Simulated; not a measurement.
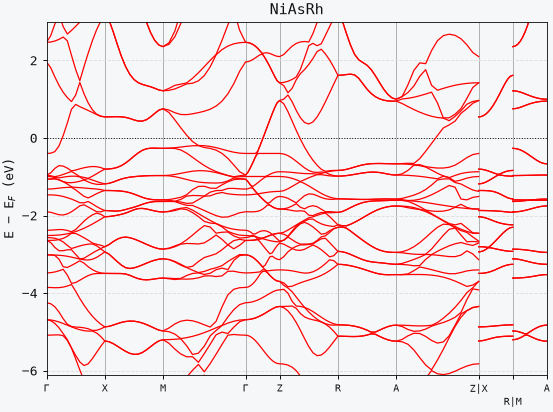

Band structure of NiAsRh, space group P4/nmm (No. 129), 6 atoms in the cell. Method: DFT LDA, scalar-relativistic, plane waves, PAW, no spin polarisation, 10×10×6 k mesh, 420 eV cutoff, Gaussian smearing of 0.1 eV. Energies are counted from the Fermi level.

A metal: 2 bands cross the Fermi level along this path. Bands cross the Fermi level on Γ–X, M–Γ, Γ–Z, Z–R and A–Z, and not on X–M, R–A, X–R and M–A. At Γ the nearest levels lie 0.40 eV below and 1.96 eV above the Fermi level.

The run has no spin polarisation, so a magnetic state may lie lower. The cell is at −13 GPa in this functional.

Time and hardware: the LDA single point behind this (6 atoms in its input) took 2.2 min on one thread of Arm Neoverse V2, with a peak memory of 0.79 GiB. The host was shared with other jobs. The program was a development build.
